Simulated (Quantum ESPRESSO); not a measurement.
# KF (Carobbiite): band edges, effective masses and transport, part 3 of 4

How do electrons and holes move in KF (Carobbiite)? Find the band edges, their curvature and the transport coefficients against doping.

Quantum ESPRESSO 7.5; DFT PBEsol, scalar-relativistic, plane waves, PseudoDojo norm-conserving pseudopotentials.

So far, gap on the ground-state mesh (eV): step 2 (a first look on a coarse mesh) 6.06.

## Step 4: Bands over the whole zone

A mesh of 22×22×22 points at fixed density shows where the extrema lie and feeds the interpolation.

Contents of nscf.in:

```
 &control
  verbosity = 'high'
    calculation='nscf',
    prefix='x',
    outdir='./tmp',
    pseudo_dir='./pseudo',
 /
 &system
  nbnd = 16
    ibrav=0,
    nat=2,
    ntyp=2,
    ecutwfc=84.0,
    occupations='fixed',
 /
 &electrons
  diago_full_acc = .true.
  diago_thr_init = 1.0d-9
    conv_thr=1.0d-12,
    mixing_beta=0.7,
    electron_maxstep=100,
 /
ATOMIC_SPECIES
 K      39.0983  K.upf
 F      18.9984  F.upf
CELL_PARAMETERS angstrom
     0.000000000    2.671850000    2.671850000
     2.671850000    0.000000000    2.671850000
     2.671850000    2.671850000    0.000000000
ATOMIC_POSITIONS crystal
 K      0.000000000   0.000000000   0.000000000
 F      0.500000000   0.500000000   0.500000000
K_POINTS automatic
 22 22 22 0 0 0
```

The run is started by

```console
$ OMP_NUM_THREADS=1 mpirun -n 8 pw.x -nk 8 -in nscf.in > nscf.out
```

What it wrote:

```text
[banner, memory and clock lines left out]
Program PWSCF v.7.5

     Atomic positions and unit cell read from directory:
     ./tmp/x.save/

     Message from routine setup:
     using ibrav=0 with symmetry is DISCOURAGED, use correct ibrav instead

     G-vector sticks info

     bravais-lattice index     =            0
     lattice parameter (alat)  =       7.1405  a.u.
     unit-cell volume          =     257.4322 (a.u.)^3
     number of atoms/cell      =            2
     number of atomic types    =            2
     number of electrons       =        16.00
     number of Kohn-Sham states=           16
     kinetic-energy cutoff     =      84.0000  Ry
     charge density cutoff     =     336.0000  Ry
     Exchange-correlation= PBESOL
                           (   1   4  10   8   0   0   0)

     celldm(1)=   7.140456  celldm(2)=   0.000000  celldm(3)=   0.000000
     celldm(4)=   0.000000  celldm(5)=   0.000000  celldm(6)=   0.000000

     crystal axes: (cart. coord. in units of alat)
               a(1) = (   0.000000   0.707107   0.707107 )
               a(2) = (   0.707107   0.000000   0.707107 )
               a(3) = (   0.707107   0.707107   0.000000 )

     reciprocal axes: (cart. coord. in units 2 pi/alat)
               b(1) = ( -0.707107  0.707107  0.707107 )
               b(2) = (  0.707107 -0.707107  0.707107 )
               b(3) = (  0.707107  0.707107 -0.707107 )

     PseudoPot. # 1 for K  read from file:
     ./pseudo/K.upf
     Pseudo is Norm-conserving + core correction, Zval =  9.0
     Using radial grid of 2250 points,  6 beta functions with:
                l(1) =   0
                l(2) =   0
                l(3) =   1
                l(4) =   1
                l(5) =   2
                l(6) =   2

     PseudoPot. # 2 for F  read from file:
     ./pseudo/F.upf
     Pseudo is Norm-conserving + core correction, Zval =  7.0
     Using radial grid of  832 points,  5 beta functions with:
                l(1) =   0
                l(2) =   0
                l(3) =   1
                l(4) =   1
                l(5) =   2

     atomic species   valence    mass     pseudopotential
     K                 9.00    39.09830     K ( 1.00)
     F                 7.00    18.99840     F ( 1.00)

     48 Sym. Ops., with inversion, found

   Cartesian axes

     site n.     atom                  positions (alat units)
         1        K      tau(   1) = (   0.0000000   0.0000000   0.0000000  )
         2        F      tau(   2) = (   0.7071068   0.7071068   0.7071068  )

   Crystallographic axes

     site n.     atom                  positions (cryst. coord.)
         1        K      tau(   1) = (  0.0000000  0.0000000  0.0000000  )
         2        F      tau(   2) = (  0.5000000  0.5000000  0.5000000  )

     number of k points=   328
                       cart. coord. in units 2pi/alat
        k(    1) = (   0.0000000   0.0000000   0.0000000), wk =   0.0001878
        k(    2) = (   0.0321412   0.0321412  -0.0321412), wk =   0.0015026
        k(    3) = (   0.0642824   0.0642824  -0.0642824), wk =   0.0015026
        k(    4) = (   0.0964237   0.0964237  -0.0964237), wk =   0.0015026
        k(    5) = (   0.1285649   0.1285649  -0.1285649), wk =   0.0015026
        k(    6) = (   0.1607061   0.1607061  -0.1607061), wk =   0.0015026
        [...]

                       cryst. coord.
        k(    1) = (   0.0000000   0.0000000   0.0000000), wk =   0.0001878
        k(    2) = (   0.0000000   0.0000000   0.0454545), wk =   0.0015026
        k(    3) = (   0.0000000   0.0000000   0.0909091), wk =   0.0015026
        k(    4) = (  -0.0000000  -0.0000000   0.1363636), wk =   0.0015026
        k(    5) = (   0.0000000   0.0000000   0.1818182), wk =   0.0015026
        k(    6) = (  -0.0000000  -0.0000000   0.2272727), wk =   0.0015026
        [...]

     Dense  grid:    26717 G-vectors     FFT dimensions: (  45,  45,  45)

     Dynamical RAM for                 wfc:       0.82 MB

     Dynamical RAM for     wfc (w. buffer):       0.82 MB

     Dynamical RAM for           str. fact:       0.82 MB

     Dynamical RAM for           local pot:       0.00 MB

     Dynamical RAM for          nlocal pot:       1.58 MB

     Dynamical RAM for                qrad:       2.94 MB

     Dynamical RAM for          rho,v,vnew:       3.31 MB

     Dynamical RAM for           G-vectors:       1.73 MB

     Dynamical RAM for          h,s,v(r/c):       0.05 MB

     Dynamical RAM for          <psi|beta>:       0.01 MB

     Dynamical RAM for                 psi:       1.63 MB

     Dynamical RAM for                hpsi:       1.63 MB

     Dynamical RAM for      wfcinit/wfcrot:       1.64 MB

     The potential is recalculated from file :
     ./tmp/x.save/charge-density

     Starting wfcs are    9 randomized atomic wfcs +    7 random wfcs

     Band Structure Calculation
     Davidson diagonalization with overlap

     Computing kpt #:     1  of    41 on this pool

     Computing kpt #:     2  of    41 on this pool

     Computing kpt #:     3  of    41 on this pool

     Computing kpt #:     4  of    41 on this pool

     Computing kpt #:     5  of    41 on this pool

     Computing kpt #:     6  of    41 on this pool

     Computing kpt #:     7  of    41 on this pool

     Computing kpt #:     8  of    41 on this pool

     Computing kpt #:     9  of    41 on this pool

     Computing kpt #:    10  of    41 on this pool

     Computing kpt #:    11  of    41 on this pool

     Computing kpt #:    12  of    41 on this pool

     Computing kpt #:    13  of    41 on this pool

     Computing kpt #:    14  of    41 on this pool

     Computing kpt #:    15  of    41 on this pool

     Computing kpt #:    16  of    41 on this pool

[...]
Computing kpt #:    34  of    41 on this pool

     Computing kpt #:    35  of    41 on this pool

     Computing kpt #:    36  of    41 on this pool

     Computing kpt #:    37  of    41 on this pool

     Computing kpt #:    38  of    41 on this pool

     Computing kpt #:    39  of    41 on this pool

     Computing kpt #:    40  of    41 on this pool

     Computing kpt #:    41  of    41 on this pool

     ethr =  1.00E-09,  avg # of iterations = 33.2

     End of band structure calculation

          k = 0.0000 0.0000 0.0000 (  3383 PWs)   bands (ev):

   -24.5111 -17.0410  -7.8233  -7.8233  -7.8233   1.4352   1.4352   1.4352
     7.4975  12.0853  12.0853  12.0853  13.7154  13.7154  18.1126  25.6283

          k = 0.0321 0.0321-0.0321 (  3356 PWs)   bands (ev):

   -24.5092 -17.0428  -7.8291  -7.8241  -7.8241   1.4147   1.4277   1.4277
     7.5574  12.0442  12.1138  12.1138  13.7341  13.7341  18.2202  25.2193

          k = 0.0643 0.0643-0.0643 (  3368 PWs)   bands (ev):

   -24.5035 -17.0481  -7.8460  -7.8263  -7.8263   1.3561   1.4060   1.4060
     7.7327  11.9341  12.1976  12.1976  13.7899  13.7899  18.5217  24.5214

          k = 0.0964 0.0964-0.0964 (  3353 PWs)   bands (ev):

   -24.4945 -17.0565  -7.8725  -7.8298  -7.8298   1.2681   1.3720   1.3720
     8.0104  11.7866  12.3313  12.3313  13.8832  13.8832  18.9567  23.7109

     [... levels at further points cut ...]
          k =-0.7071 0.3214-0.0000 (  3348 PWs)   bands (ev):

   -24.3891 -17.0840  -8.2466  -8.1958  -7.9147   1.0316   1.2629   1.2838
    10.8608  11.3256  12.5670  14.7596  15.5710  16.2632  17.1586  17.5741

     highest occupied, lowest unoccupied level (ev):     1.4352    7.4975

     XML data file, pseudopotentials, collected wavefunctions
```

The job ended after 35 s (8 MPI ranks of Intel Xeon Platinum 8259CL at 2.50GHz (Skylake/Cascade Lake), shared host; peak memory 0.08 GiB).

This step gave:

```
gap on the band mesh : 6.062 eV
```

## Step 5: Curvature at the band edges

The curvature is taken from levels at small steps around each extremum, in 13 directions and at two step lengths.

bands.in, as its differences from nscf.in of step 4:

```diff
@@ -2,3 +2,3 @@
   verbosity = 'high'
-    calculation='nscf',
+    calculation='bands',
     prefix='x',
@@ -32,3 +32,12 @@
  F      0.500000000   0.500000000   0.500000000
-K_POINTS automatic
- 22 22 22 0 0 0
+K_POINTS crystal
+ 159
+   0.000000000  0.000000000  0.000000000 1
+   0.000000000  0.003401905  0.003401905 1
+   0.003401905  0.000000000  0.003401905 1
+   0.003401905  0.003401905  0.000000000 1
+   0.002405510  0.002405510  0.004811020 1
+  -0.002405510  0.002405510  0.000000000 1
+   0.002405510  0.004811020  0.002405510 1
+  -0.002405510  0.000000000  0.002405510 1
+      [... 151 more points cut here ...]
```

The run is started by

```console
$ OMP_NUM_THREADS=1 mpirun -n 8 pw.x -nk 8 -in bands.in > bands.out
```

What it wrote:

```text
[banner, memory and clock lines left out]
Program PWSCF v.7.5

     Atomic positions and unit cell read from directory:
     ./tmp/x.save/

     Message from routine setup:
     using ibrav=0 with symmetry is DISCOURAGED, use correct ibrav instead

     G-vector sticks info

     bravais-lattice index     =            0
     lattice parameter (alat)  =       7.1405  a.u.
     unit-cell volume          =     257.4322 (a.u.)^3
     number of atoms/cell      =            2
     number of atomic types    =            2
     number of electrons       =        16.00
     number of Kohn-Sham states=           16
     kinetic-energy cutoff     =      84.0000  Ry
     charge density cutoff     =     336.0000  Ry
     Exchange-correlation= PBESOL
                           (   1   4  10   8   0   0   0)

     celldm(1)=   7.140456  celldm(2)=   0.000000  celldm(3)=   0.000000
     celldm(4)=   0.000000  celldm(5)=   0.000000  celldm(6)=   0.000000

     crystal axes: (cart. coord. in units of alat)
               a(1) = (   0.000000   0.707107   0.707107 )
               a(2) = (   0.707107   0.000000   0.707107 )
               a(3) = (   0.707107   0.707107   0.000000 )

     reciprocal axes: (cart. coord. in units 2 pi/alat)
               b(1) = ( -0.707107  0.707107  0.707107 )
               b(2) = (  0.707107 -0.707107  0.707107 )
               b(3) = (  0.707107  0.707107 -0.707107 )

     PseudoPot. # 1 for K  read from file:
     ./pseudo/K.upf
     Pseudo is Norm-conserving + core correction, Zval =  9.0
     Using radial grid of 2250 points,  6 beta functions with:
                l(1) =   0
                l(2) =   0
                l(3) =   1
                l(4) =   1
                l(5) =   2
                l(6) =   2

     PseudoPot. # 2 for F  read from file:
     ./pseudo/F.upf
     Pseudo is Norm-conserving + core correction, Zval =  7.0
     Using radial grid of  832 points,  5 beta functions with:
                l(1) =   0
                l(2) =   0
                l(3) =   1
                l(4) =   1
                l(5) =   2

     atomic species   valence    mass     pseudopotential
     K                 9.00    39.09830     K ( 1.00)
     F                 7.00    18.99840     F ( 1.00)

     48 Sym. Ops., with inversion, found

   Cartesian axes

     site n.     atom                  positions (alat units)
         1        K      tau(   1) = (   0.0000000   0.0000000   0.0000000  )
         2        F      tau(   2) = (   0.7071068   0.7071068   0.7071068  )

   Crystallographic axes

     site n.     atom                  positions (cryst. coord.)
         1        K      tau(   1) = (  0.0000000  0.0000000  0.0000000  )
         2        F      tau(   2) = (  0.5000000  0.5000000  0.5000000  )

     number of k points=   159
                       cart. coord. in units 2pi/alat
        k(    1) = (   0.0000000   0.0000000   0.0000000), wk =   0.0125786
        k(    2) = (   0.0048110  -0.0000000   0.0000000), wk =   0.0125786
        k(    3) = (  -0.0000000   0.0048110   0.0000000), wk =   0.0125786
        k(    4) = (  -0.0000000  -0.0000000   0.0048110), wk =   0.0125786
        k(    5) = (   0.0034019   0.0034019   0.0000000), wk =   0.0125786
        k(    6) = (   0.0034019  -0.0034019   0.0000000), wk =   0.0125786
        [...]

                       cryst. coord.
        k(    1) = (   0.0000000   0.0000000   0.0000000), wk =   0.0125786
        k(    2) = (  -0.0000000   0.0034019   0.0034019), wk =   0.0125786
        k(    3) = (   0.0034019  -0.0000000   0.0034019), wk =   0.0125786
        k(    4) = (   0.0034019   0.0034019  -0.0000000), wk =   0.0125786
        k(    5) = (   0.0024055   0.0024055   0.0048110), wk =   0.0125786
        k(    6) = (  -0.0024055   0.0024055  -0.0000000), wk =   0.0125786
        [...]

     Dense  grid:    26717 G-vectors     FFT dimensions: (  45,  45,  45)

     Dynamical RAM for                 wfc:       0.82 MB

     Dynamical RAM for     wfc (w. buffer):       0.82 MB

     Dynamical RAM for           str. fact:       0.82 MB

     Dynamical RAM for           local pot:       0.00 MB

     Dynamical RAM for          nlocal pot:       1.58 MB

     Dynamical RAM for                qrad:       2.94 MB

     Dynamical RAM for          rho,v,vnew:       3.31 MB

     Dynamical RAM for           G-vectors:       1.73 MB

     Dynamical RAM for          h,s,v(r/c):       0.05 MB

     Dynamical RAM for          <psi|beta>:       0.01 MB

     Dynamical RAM for                 psi:       1.63 MB

     Dynamical RAM for                hpsi:       1.63 MB

     Dynamical RAM for      wfcinit/wfcrot:       1.64 MB

     The potential is recalculated from file :
     ./tmp/x.save/charge-density

     Starting wfcs are    9 randomized atomic wfcs +    7 random wfcs

     Band Structure Calculation
     Davidson diagonalization with overlap

     Computing kpt #:     1  of    20 on this pool

     Computing kpt #:     2  of    20 on this pool

     Computing kpt #:     3  of    20 on this pool

     Computing kpt #:     4  of    20 on this pool

     Computing kpt #:     5  of    20 on this pool

     Computing kpt #:     6  of    20 on this pool

     Computing kpt #:     7  of    20 on this pool

     Computing kpt #:     8  of    20 on this pool
     c_bands:  1 eigenvalues not converged

     Computing kpt #:     9  of    20 on this pool

     Computing kpt #:    10  of    20 on this pool

     Computing kpt #:    11  of    20 on this pool

     Computing kpt #:    12  of    20 on this pool

     Computing kpt #:    13  of    20 on this pool

     Computing kpt #:    14  of    20 on this pool

     Computing kpt #:    15  of    20 on this pool

     Computing kpt #:    16  of    20 on this pool

     Computing kpt #:    17  of    20 on this pool

     Computing kpt #:    18  of    20 on this pool

     Computing kpt #:    19  of    20 on this pool
     c_bands:  1 eigenvalues not converged

     Computing kpt #:    20  of    20 on this pool

     ethr =  1.00E-09,  avg # of iterations = 59.7

     End of band structure calculation

          k = 0.0000 0.0000 0.0000 (  3383 PWs)   bands (ev):

   -24.5111 -17.0410  -7.8233  -7.8233  -7.8233   1.4352   1.4352   1.4352
     7.4975  12.0853  12.0853  12.0853  13.7154  13.7154  18.1126  25.6283

          k = 0.0048-0.0000 0.0000 (  3383 PWs)   bands (ev):

   -24.5111 -17.0410  -7.8233  -7.8233  -7.8233   1.4350   1.4352   1.4352
     7.4979  12.0848  12.0856  12.0856  13.7156  13.7156  18.1134  25.6179

          k =-0.0000 0.0048 0.0000 (  3383 PWs)   bands (ev):

   -24.5111 -17.0410  -7.8233  -7.8233  -7.8233   1.4350   1.4352   1.4352
     7.4979  12.0848  12.0856  12.0856  13.7156  13.7156  18.1134  25.6179

          k =-0.0000-0.0000 0.0048 (  3383 PWs)   bands (ev):

   -24.5111 -17.0410  -7.8233  -7.8233  -7.8233   1.4350   1.4352   1.4352
     7.4979  12.0848  12.0856  12.0856  13.7156  13.7156  18.1134  25.6179

     [... levels at further points cut ...]
          k =-0.6793-0.0278-0.0278 (  3332 PWs)   bands (ev):

   -24.3923 -17.0603  -8.3910  -8.0402  -8.0376   1.2219   1.3712   1.3757
     9.5951  11.6864  13.0708  14.9369  15.5268  15.5951  17.1472  18.8204

     XML data file, pseudopotentials, collected wavefunctions
```

Elapsed: 31 s, on 8 MPI ranks; peak memory 0.08 GiB; 4 min of CPU time.

This step gave:

* gap: 6.062 eV
* least direct gap at the extrema: 6.062 eV

Principal masses from central differences at 0.008 and 0.03 1/Å; none where several bands meet, where no mass tensor could be fitted or where the gap at the point is too small for a parabola; 0.04 and 0.08 1/Å away from Γ, extrapolated to zero step, since the plane-wave count jumps with k. Band extrema:

| band | point | k1 | k2 | k3 | valleys in the zone | degeneracy | E - E_VBM (eV) | direct gap there (eV) | m1 (m_e) | m2 (m_e) | m3 (m_e) | DOS mass of one valley (m_e) | conductivity mass (m_e) | non-parabolicity (1/eV) |
| --- | --- | --- | --- | --- | --- | --- | --- | --- | --- | --- | --- | --- | --- | --- |
| conduction | Γ | 0 | 0 | 0 | 1 | 1 | 6.062 | 6.062 | 0.541 | 0.541 | 0.541 | 0.541 | 0.541 | - |
| valence | Γ | 0 | 0 | 0 | 1 | 3 | 0 | 6.062 | - | - | - | - | - | - |
| valence | X | 0 | -0.5 | -0.5 | 3 | 2 | -0.0551 | 8.187 | - | - | - | - | - | - |

Cartesian directions of the cell. Directional masses, by row:

| band | point | branch from the edge | offset from the edge (eV) | m along 100 (m_e) | m along 010 (m_e) | m along 001 (m_e) | m along 110 (m_e) | m along 101 (m_e) | m along 011 (m_e) | m along 111 (m_e) |
| --- | --- | --- | --- | --- | --- | --- | --- | --- | --- | --- |
| conduction | Γ | 1 | 0 | 0.541 | 0.541 | 0.541 | 0.541 | 0.541 | 0.541 | 0.541 |
| valence | Γ | 1 | 0 | 15.3 | 15.3 | 15.3 | 15.3 | 15.3 | 15.3 | 4.34 |
| valence | Γ | 2 | 0 | 15.3 | 15.3 | 15.3 | 3.2 | 3.2 | 3.2 | 4.34 |
| valence | Γ | 3 | 0 | 1.04 | 1.04 | 1.04 | 1.39 | 1.39 | 1.39 | 1.57 |
| valence | X | 1 | 0 | - | 7.27 | 7.27 | 13.6 | 13.6 | 3.71 | 5.47 |
| valence | X | 2 | 0 | - | 1.46 | 1.46 | 2.88 | 2.88 | 1.81 | 2.69 |

Band alignment, in eV, zero at the valence-band maximum:

|  | energy (eV) |
| --- | --- |
| conduction Γ | 6.06 |
| valence Γ | 0.00 |
| valence Γ | 0.00 |
| valence Γ | 0.00 |
| valence X | -0.06 |
| valence X | -0.06 |

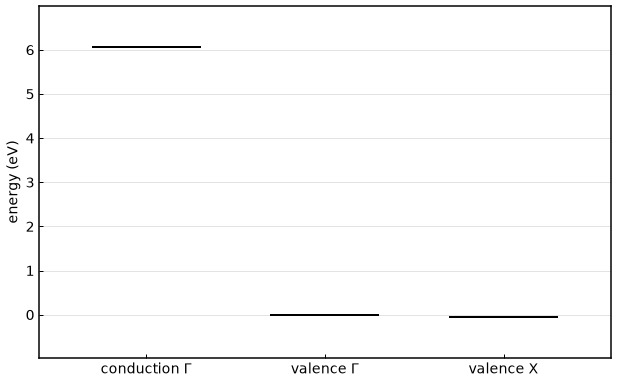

Band alignment.

The refined gap is 6.062 eV, within a few meV of the value on the ground-state mesh. The valence top is threefold here, which spin–orbit coupling would split.

(Continued in part 4 of 4.)

[Launcher and loader lines and one remark on files are left out of these logs.]

[Logs are printed without paths, hosts, clocks, repeated set-up lines and the standing remarks that a program may print on its own settings, such as how far it seeks lower states.]

[Hosts, paths, dates, database ids (printed as entryN), source tags and the programs' standing remarks are cut or masked in the printed files.]
